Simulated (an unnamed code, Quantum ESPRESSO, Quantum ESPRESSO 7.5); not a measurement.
**Work function of Al(111), 5 layers**

How much energy does it take to lift an electron out of Al(111), 5 layers, and how far do the settings matter?

Method: plane-wave DFT, PBE, GBRV ultrasoft pseudopotentials (cross-check by the unnamed code with PAW datasets), in Quantum ESPRESSO 7.5.

**What experiment says.**

“Properties of real metallic surfaces: Effects of density functional semilocality and van der Waals nonlocality” (2017, arxiv:1702.08515) quotes from earlier work for Al (clean (111) face): work function (clean (111) face) 4.32 eV.

### 1. Set-up

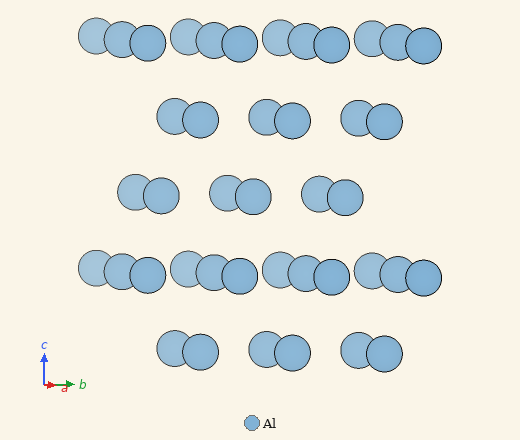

Start, viewed from the side, with the c axis up; aluminium light blue. 2×3×1 cells are drawn. Some periodic images of atoms are drawn too.

The cell holds 5 atoms: 5 Al. Cell: a = 2.864 Å, b = 2.864 Å, c = 25.353 Å, α = 90.0°, β = 90.0°, γ = 60.0°. It derives from Al. Vacuum lies along c.

### 2. Relaxation with pw.x

BFGS moves the free atoms until their forces fall under forc_conv_thr; those flagged 0 0 0 are held.

File relax.in:

```
&control
  prefix = 'relax'
  outdir = './out'
  pseudo_dir = './pseudo'
  nstep = 40
  forc_conv_thr = 0.001
  calculation = 'relax'
/
&system
  ibrav = 0
  nat = 5
  ntyp = 1
  ecutwfc = 40
  ecutrho = 200
  occupations = 'smearing'
  smearing = 'mv'
  degauss = 0.02
/
&electrons
  conv_thr = 1e-07
  mixing_beta = 0.4
  electron_maxstep = 120
  mixing_mode = 'local-TF'
/
&ions
/
ATOMIC_SPECIES
  Al  26.9815  al_pbe_v1.uspp.F.UPF
CELL_PARAMETERS angstrom
  2.86378246380552 0.00000000000000 0.00000000000000
  1.43189123190276 2.48010836456797 0.00000000000000
  0.00000000000000 0.00000000000000 25.35307436087194
ATOMIC_POSITIONS crystal
  Al  0.666666666700 0.666666666700 0.315543586002
  Al  0.000000000000 0.000000000000 0.407771793001
  Al  0.333333333300 0.333333333300 0.500000000000 0 0 0
  Al  0.666666666700 0.666666666700 0.592228206999
  Al  0.000000000000 0.000000000000 0.684456413998
K_POINTS automatic
  12 12 1 0 0 0
```

Command:

```console
> OMP_NUM_THREADS=1 mpirun -n 2 pw.x -nk 2 -in relax.in > relax.out
```

The program printed:

```text
Program PWSCF v.7.5 starts
[citation notice left out]

     Parallel version (MPI & OpenMP), running on       2 processor cores
     Number of MPI processes:                 2
     Threads/MPI process:                     1

     MPI processes distributed on     1 nodes
[...]
Current dimensions of program PWSCF are:
     Max number of different atomic species (ntypx) = 10
     Max number of k-points (npk) =  40000
     Max angular momentum in pseudopotentials (lmaxx) =  4
     Message from routine setup:
     using ibrav=0 with symmetry is DISCOURAGED, use correct ibrav instead

     K-points division:     npool     =       2
     Subspace diagonalization in iterative solution of the eigenvalue problem:
     a serial algorithm will be used

     G-vector sticks info
     --------------------
     sticks:   dense  smooth     PW     G-vecs:    dense   smooth      PW
     Sum         409     313    109                57983    41341    7729

     Using Slab Decomposition

     bravais-lattice index     =            0
     lattice parameter (alat)  =       5.4118  a.u.
     unit-cell volume          =    1215.1724 (a.u.)^3
     number of atoms/cell      =            5
     number of atomic types    =            1
     number of electrons       =        15.00
     number of Kohn-Sham states=           12
     kinetic-energy cutoff     =      40.0000  Ry
     charge density cutoff     =     200.0000  Ry
     scf convergence threshold =      1.0E-07
     mixing beta               =       0.4000
     number of iterations used =            8  local-TF  mixing
     energy convergence thresh.=      1.0E-04
     force convergence thresh. =      1.0E-03
     Exchange-correlation= SLA  PW   PBE  PBE
                           (   1   4   3   4   0   0   0)
     nstep                     =           40

     celldm(1)=   5.411765  celldm(2)=   0.000000  celldm(3)=   0.000000
     celldm(4)=   0.000000  celldm(5)=   0.000000  celldm(6)=   0.000000

     crystal axes: (cart. coord. in units of alat)
               a(1) = (   1.000000   0.000000   0.000000 )
               a(2) = (   0.500000   0.866025   0.000000 )
               a(3) = (   0.000000   0.000000   8.853003 )

     reciprocal axes: (cart. coord. in units 2 pi/alat)
               b(1) = (  1.000000 -0.577350  0.000000 )
               b(2) = (  0.000000  1.154701  0.000000 )
               b(3) = (  0.000000  0.000000  0.112956 )

     PseudoPot. # 1 for Al read from file:
     ./pseudo/al_pbe_v1.uspp.F.UPF
     Pseudo is Ultrasoft + core correction, Zval =  3.0
     Generated by new atomic code, or converted to UPF format
     Using radial grid of  893 points,  3 beta functions with:
                l(1) =   0
                l(2) =   1
                l(3) =   2
     Q(r) pseudized with  8 coefficients,  rinner =    0.900   0.900   0.900
                                                       0.900   0.900

     atomic species   valence    mass     pseudopotential
     Al                3.00    26.98150     Al( 1.00)

     12 Sym. Ops., with inversion, found ( 6 have fractional translation)

   Cartesian axes

     site n.     atom                  positions (alat units)
         1        Al     tau(   1) = (   1.0000000   0.5773503   2.7935083  )
         2        Al     tau(   2) = (   0.0000000   0.0000000   3.6100049  )
         3        Al     tau(   3) = (   0.5000000   0.2886751   4.4265014  )
         4        Al     tau(   4) = (   1.0000000   0.5773503   5.2429980  )
         5        Al     tau(   5) = (   0.0000000   0.0000000   6.0594946  )

     number of k points=    19  Marzari-Vanderbilt smearing, width (Ry)=  0.0200
                       cart. coord. in units 2pi/alat
        k(    1) = (   0.0000000   0.0000000   0.0000000), wk =   0.0138889
        k(    2) = (   0.0000000   0.0962250   0.0000000), wk =   0.0833333
        k(    3) = (   0.0000000   0.1924501   0.0000000), wk =   0.0833333
        k(    4) = (   0.0000000   0.2886751   0.0000000), wk =   0.0833333
        k(    5) = (   0.0000000   0.3849002   0.0000000), wk =   0.0833333
        k(    6) = (   0.0000000   0.4811252   0.0000000), wk =   0.0833333
        k(    7) = (   0.0000000  -0.5773503   0.0000000), wk =   0.0416667
        k(    8) = (   0.0833333   0.1443376   0.0000000), wk =   0.0833333
        k(    9) = (   0.0833333   0.2405626   0.0000000), wk =   0.1666667
        k(   10) = (   0.0833333   0.3367877   0.0000000), wk =   0.1666667
[...]
k(   19) = (   0.3333333  -0.5773503   0.0000000), wk =   0.0277778

     Dense  grid:    57983 G-vectors     FFT dimensions: (  27,  27, 216)

     Smooth grid:    41341 G-vectors     FFT dimensions: (  24,  24, 200)

     Estimated max dynamical RAM per process >      81.88 MB

     Estimated total dynamical RAM >     149.60 MB

     Initial potential from superposition of free atoms

     starting charge      14.9877, renormalised to      15.0000

     negative rho (up, down):  1.612E-04 0.000E+00
     Starting wfcs are   20 randomized atomic wfcs

     total cpu time spent up to now is        2.7 secs

     per-process dynamical memory:    46.5 Mb

     Self-consistent Calculation

     iteration #  1     ecut=    40.00 Ry     beta= 0.40
     Davidson diagonalization with overlap
     ethr =  1.00E-02,  avg # of iterations =  4.3

     negative rho (up, down):  3.084E-06 0.000E+00

     total cpu time spent up to now is        6.6 secs

     total energy              =     -33.50671514 Ry
     estimated scf accuracy    <       0.35331257 Ry

     iteration #  2     ecut=    40.00 Ry     beta= 0.40
[...]
negative rho (up, down):  4.879E-04 0.000E+00

[...]
total energy              =     -33.46841446 Ry
     estimated scf accuracy    <       0.22013251 Ry

     iteration #  3     ecut=    40.00 Ry     beta= 0.40
[...]
total energy              =     -33.48659388 Ry
     estimated scf accuracy    <       0.01612774 Ry

     iteration #  4     ecut=    40.00 Ry     beta= 0.40
[...]
negative rho (up, down):  1.199E-05 0.000E+00

[...]
total energy              =     -33.48641468 Ry
     estimated scf accuracy    <       0.01939334 Ry

     iteration #  5     ecut=    40.00 Ry     beta= 0.40
[...]
total energy              =     -33.48706855 Ry
     estimated scf accuracy    <       0.00577608 Ry

     iteration #  6     ecut=    40.00 Ry     beta= 0.40
[...]
Al               0.3333333333        0.3333333333        0.5000000000    0   0   0
Al               0.6666666667        0.6666666667        0.5920967303
Al               0.0000000000       -0.0000000000        0.6845563812

[...]
NEW-OLD atomic charge density approx. for the potential

     negative rho (up, down):  1.876E-04 0.000E+00

     total cpu time spent up to now is       59.1 secs

     per-process dynamical memory:    80.4 Mb

     Self-consistent Calculation

     iteration #  1     ecut=    40.00 Ry     beta= 0.40
     Davidson diagonalization with overlap
     ethr =  1.00E-06,  avg # of iterations =  2.0

     Threshold (ethr) on eigenvalues was too large:
     Diagonalizing with lowered threshold

     Davidson diagonalization with overlap
     ethr =  2.75E-08,  avg # of iterations =  2.4

     negative rho (up, down):  1.872E-04 0.000E+00

     total cpu time spent up to now is       63.9 secs

     total energy              =     -33.48615358 Ry
     estimated scf accuracy    <       0.00000624 Ry

[...]
iteration #  8     ecut=    40.00 Ry     beta= 0.40
[...]
negative rho (up, down):  1.876E-04 0.000E+00

[...]
End of self-consistent calculation

[...]
the Fermi energy is     1.4590 ev

!    total energy              =     -33.48615332 Ry
     estimated scf accuracy    <          2.5E-11 Ry
     smearing contrib. (-TS)   =      -0.00038966 Ry
     internal energy E=F+TS    =     -33.48576366 Ry

     The total energy is F=E-TS. E is the sum of the following terms:
     one-electron contribution =    -245.65925326 Ry
     hartree contribution      =     126.76139016 Ry
     xc contribution           =     -21.28494057 Ry
     ewald contribution        =     106.69704000 Ry

     convergence has been achieved in   8 iterations

     negative rho (up, down):  1.876E-04 0.000E+00

     Forces acting on atoms (cartesian axes, Ry/au):

     atom    1 type  1   force =     0.00000000    0.00000000   -0.00163857
     atom    2 type  1   force =     0.00000000    0.00000000    0.00206835
     atom    3 type  1   force =     0.00000000    0.00000000    0.00000000
     atom    4 type  1   force =     0.00000000    0.00000000   -0.00206835
     atom    5 type  1   force =     0.00000000    0.00000000    0.00163857

     Total force =     0.003732     Total SCF correction =     0.000007
     Energy error            =      2.4E-05 Ry
     Gradient error          =      2.1E-03 Ry/Bohr

     number of scf cycles    =   3
     number of bfgs steps    =   2

     energy             old  =     -33.4861289268 Ry
     energy             new  =     -33.4861533175 Ry

     CASE: energy            _new < energy            _old

     new trust radius        =       0.0049492905 bohr
     new conv_thr            =       0.0000000010 Ry

ATOMIC_POSITIONS (crystal)
Al               0.6666666667        0.6666666667        0.3153624756
Al              -0.0000000000        0.0000000000        0.4080065728
Al               0.3333333333        0.3333333333        0.5000000000    0   0   0
Al               0.6666666667        0.6666666667        0.5919934272
Al               0.0000000000       -0.0000000000        0.6846375244

[...]
NEW-OLD atomic charge density approx. for the potential

     negative rho (up, down):  1.872E-04 0.000E+00

     total cpu time spent up to now is       84.0 secs

     per-process dynamical memory:    76.1 Mb

[...]
!    total energy              =     -33.48618099 Ry
[...]
Total force =     0.002486     Total SCF correction =     0.000021
[...]
number of bfgs steps    =   3
[...]
energy             new  =     -33.4861809885 Ry
[...]
new trust radius        =       0.0074239358 bohr
[...]
Self-consistent Calculation

     iteration #  1     ecut=    40.00 Ry     beta= 0.40
     Davidson diagonalization with overlap
     ethr =  1.00E-06,  avg # of iterations =  2.5

     negative rho (up, down):  1.842E-04 0.000E+00

     total cpu time spent up to now is      113.8 secs

     total energy              =     -33.48620294 Ry
     estimated scf accuracy    <       0.00003035 Ry

[...]
iteration #  8     ecut=    40.00 Ry     beta= 0.40
[...]
negative rho (up, down):  1.859E-04 0.000E+00

[...]
End of self-consistent calculation

          k = 0.0000 0.0000 0.0000 (  5293 PWs)   bands (ev):

    -9.4330  -8.7170  -7.6122  -6.1108  -4.1782  -2.1428   0.2945   2.6511
     4.4857   5.4587   5.6392   7.1616

          k = 0.0000 0.0962 0.0000 (  5287 PWs)   bands (ev):

    -9.2660  -8.5505  -7.4467  -5.9464  -4.0145  -1.9850   0.4508   2.8047
     4.6435   5.6212   5.8026   7.3123

          k = 0.0000 0.1925 0.0000 (  5235 PWs)   bands (ev):

    -8.7660  -8.0523  -6.9512  -5.4547  -3.5256  -1.5123   0.9153   3.2516
     5.0870   6.0648   6.2572   6.7250

          k = 0.0000 0.2887 0.0000 (  5207 PWs)   bands (ev):

    -7.9360  -7.2253  -6.1291  -4.6396  -2.7185  -0.7302   1.6476   3.4335
     4.2377   4.3710   5.3430   5.9859

          k = 0.0000 0.3849 0.0000 (  5190 PWs)   bands (ev):

    -6.7813  -6.0750  -4.9868  -3.5103  -1.6186   0.2852   0.9560   1.6663
     2.6746   2.9828   4.0937   5.2284

          k = 0.0000 0.4811 0.0000 (  5162 PWs)   bands (ev):

    -5.3096  -4.6105  -3.5372  -2.1076  -1.4749  -0.8798  -0.0754   0.5029
     1.8056   1.8439   3.6359   4.2752

[...]
the Fermi energy is     1.4621 ev

!    total energy              =     -33.48620194 Ry
     estimated scf accuracy    <          4.7E-11 Ry
     smearing contrib. (-TS)   =      -0.00034526 Ry
     internal energy E=F+TS    =     -33.48585669 Ry

     The total energy is F=E-TS. E is the sum of the following terms:
     one-electron contribution =    -245.52471553 Ry
     hartree contribution      =     126.69530358 Ry
     xc contribution           =     -21.28265136 Ry
     ewald contribution        =     106.62620663 Ry

     convergence has been achieved in   8 iterations

     negative rho (up, down):  1.859E-04 0.000E+00

     Forces acting on atoms (cartesian axes, Ry/au):

     atom    1 type  1   force =     0.00000000    0.00000000   -0.00041008
     atom    2 type  1   force =     0.00000000    0.00000000    0.00022343
     atom    3 type  1   force =    -0.00000000    0.00000000    0.00000000
     atom    4 type  1   force =     0.00000000    0.00000000   -0.00022343
     atom    5 type  1   force =     0.00000000    0.00000000    0.00041008

     Total force =     0.000660     Total SCF correction =     0.000009
     Energy error            =      2.1E-05 Ry
     Gradient error          =      4.1E-04 Ry/Bohr

     bfgs converged in   5 scf cycles and   4 bfgs steps
     (criteria: energy <  1.0E-04 Ry, force <  1.0E-03 Ry/Bohr)

     End of BFGS Geometry Optimization

     Final energy             =     -33.4862019431 Ry

     File ./out/relax.bfgs deleted, as requested
Begin final coordinates

ATOMIC_POSITIONS (crystal)
Al               0.6666666667        0.6666666667        0.3152363805
Al              -0.0000000000        0.0000000000        0.4081615275
Al               0.3333333333        0.3333333333        0.5000000000    0   0   0
Al               0.6666666667        0.6666666667        0.5918384725
Al               0.0000000000       -0.0000000000        0.6847636195
End final coordinates

[...]
=------------------------------------------------------------------------------=
   JOB DONE.
=------------------------------------------------------------------------------=
```

Elapsed: 2.3 min, on 2 MPI ranks of Arm Neoverse N1, shared host; peak memory 0.22 GiB.

The steps of the relaxation:

| step | energy less that of the first step (eV) | largest force (eV/Å) |
| --- | --- | --- |
| 1 | 0.0000 | 0.0771 |
| 2 | -0.0004 | 0.0659 |
| 3 | -0.0007 | 0.0532 |
| 4 | -0.0011 | 0.0342 |
| 5 | -0.0014 | 0.0105 |

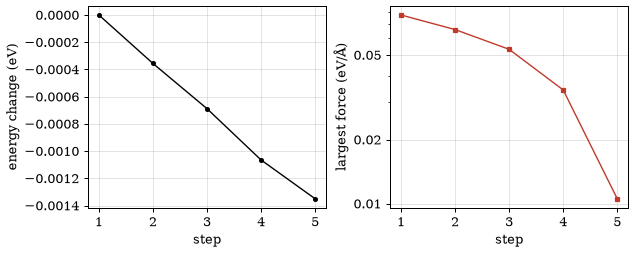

Energy and largest force along the relaxation.

Final coordinates:

```cif
data_structure
_symmetry_space_group_name_H-M 'P 1'
_symmetry_Int_Tables_number 1
_cell_length_a 2.8638
_cell_length_b 2.8638
_cell_length_c 25.3531
_cell_angle_alpha 90.000
_cell_angle_beta 90.000
_cell_angle_gamma 60.000
_cell_volume 180.07
loop_
_atom_site_label
_atom_site_type_symbol
_atom_site_fract_x
_atom_site_fract_y
_atom_site_fract_z
_atom_site_occupancy
Al1 Al 0.66667 0.66667 0.31524 1
Al2 Al 0.00000 0.00000 0.40816 1
Al3 Al 0.33333 0.33333 0.50000 1
Al4 Al 0.66667 0.66667 0.59184 1
Al5 Al 0.00000 0.00000 0.68476 1
```

 On the free atoms the largest force ends at 0.011 eV/Å.

Read from the output:

| Quantity | Value |
| --- | --- |
| free energy | -455.6030 eV |
| Fermi energy | 1.462 eV |

(Part 1 of 5 ends here.)

[Logs are printed without paths, hosts, clocks, repeated set-up lines and the standing remarks that a program may print on its own settings, such as how far it seeks lower states.]

[Hosts, paths, dates, database ids (printed as entryN), source tags and the programs' standing remarks are cut or masked in the printed files.]

[Maps of the electrostatic potential energy from the unnamed code leave out the sawtooth potential of an applied field or a dipole correction, so their vacuum need not be flat; planar profiles and work functions include it.]
